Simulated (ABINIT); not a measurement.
Two runs on CsPbCl3 (Pm-3m).

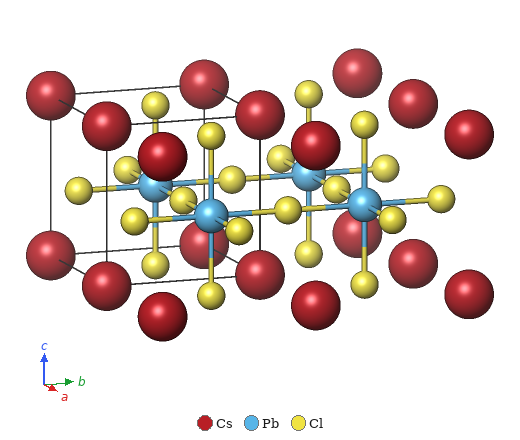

The structure (caesium red, lead blue, chlorine yellow). 2×2×1 cells are drawn. Some periodic images of atoms are drawn too.

```xyz
5
Lattice="5.6050 0.0000 0.0000 0.0000 5.6050 0.0000 0.0000 0.0000 5.6050" Properties=species:S:1:pos:R:3 pbc="T T T"
Cs    0.0000    0.0000    0.0000
Pb    2.8025    2.8025    2.8025
Cl    2.8025    2.8025    0.0000
Cl    0.0000    2.8025    2.8025
Cl    2.8025    0.0000    2.8025
```

The cell and positions come from the Crystallography Open Database and are kept as given unless a step says otherwise. Spin-orbit coupling is left out unless a run names it.

The first (ABINIT, G0W0 on PBEsol, norm-conserving files, 2×2×2 mesh, 142 bands, screening to 106.1 eV, Godby-Needs plasmon pole) moved the gap on the mesh from 1.80 eV to 3.18 eV.

Q: What gap does the second give (ABINIT, evGW0 on PBEsol, norm-conserving files, 2×2×2 mesh, 142 bands, screening to 106.1 eV, Godby-Needs plasmon pole, carried to self-consistency)?

3.38 eV, that is +0.20 eV from the first. Updating the levels in G widens the gap a little.

The 2×2×2 mesh is coarse for this cell, which bears on the long-range parts of exchange and screening.

Where an edge is built on 6p states of lead, bismuth or thallium, scalar-relativistic gaps usually stand too wide, by a few tenths to over one eV.

Measured cost of this study's runs, whether or not they are used above (ABINIT, PBEsol, CsPbCl3, 5 atoms, cutoff 32 Ha), all on 8 MPI ranks of Arm Neoverse V2, shared host:

| run | k-mesh | bands | screening cutoff | frequencies | runs | wall time |
| --- | --- | --- | --- | --- | --- | --- |
| SCF | 4×4×4 | – | – | – | 1 | 35 s |
| states at fixed density | 2×2×2 | 156 | – | – | 1 | 61 s |
| screening | 2×2×2 | 142 | 3.9 Ha | plasmon pole | 1 | 29 s |
| G0W0 self-energy | 2×2×2 | 142 | 3.9 Ha | plasmon pole | 1 | 13 s |
| evGW0 self-energy, one cycle | 2×2×2 | 142 | 3.9 Ha | plasmon pole | 3 | 2.7 min each |

Each time is that of one step. Some steps read the files of earlier runs, which need not all be listed here.

[Paths, hosts, dates, memory and timing lines, banners, echoed tables and standing remarks are left out of the program output.]

[Logs are printed without paths, hosts, clocks, repeated set-up lines and the standing remarks that a program may print on its own settings, such as how far it seeks lower states.]

[Runs of the session that timed out or met a known fault of the program may be left out.]

[Hosts, paths, dates, database ids (printed as entryN), source tags and the programs' standing remarks are cut or masked in the printed files.]

[G0W0 gaps are taken among the corrected bands and points alone; a level outside them can change the order at an edge.]

[Where the unnamed code stands beside ABINIT at settings called matched, ABINIT's density can come from a denser mesh and the files from another edition; pairs whose starting gaps differed by over 0.03 eV were left out, so agreement reads better than it is.]
